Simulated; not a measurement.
# BiCl₃ seen along its three axes

BiCl₃ in the orthorhombic space group Pnma, a = 7.564 Å, b = 8.647 Å and c = 6.302 Å. This is the relaxed structure, by PBEsol.

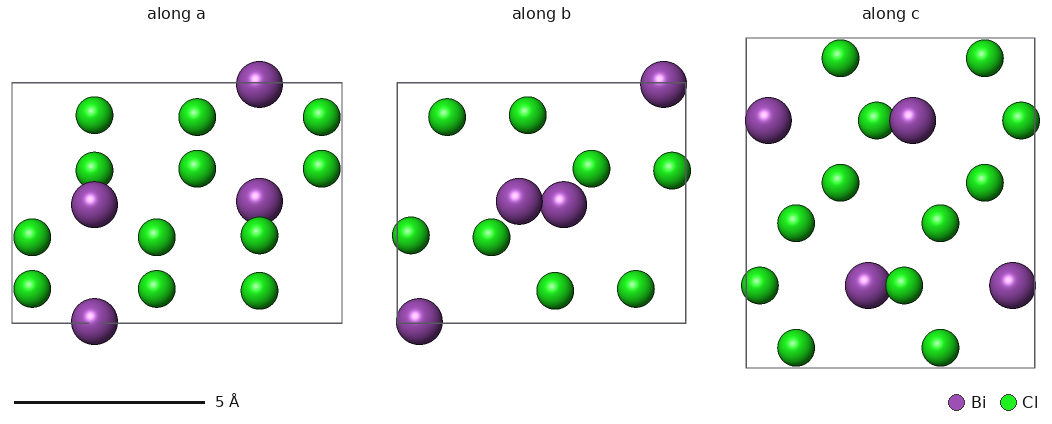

All three outlines are rectangles: b and c (8.65 by 6.30 Å) down a, a and c (7.56 by 6.30 Å) down b and a and b (7.56 by 8.65 Å) down c.

The run says nothing on whether this crystal structure is the stable one.

The run (cell relaxation, PBEsol, BiCl3, 16 atoms, k-mesh 4×3×4, cutoff 420 eV) took 5.3 min on 1 thread of Arm Neoverse V1, shared host.
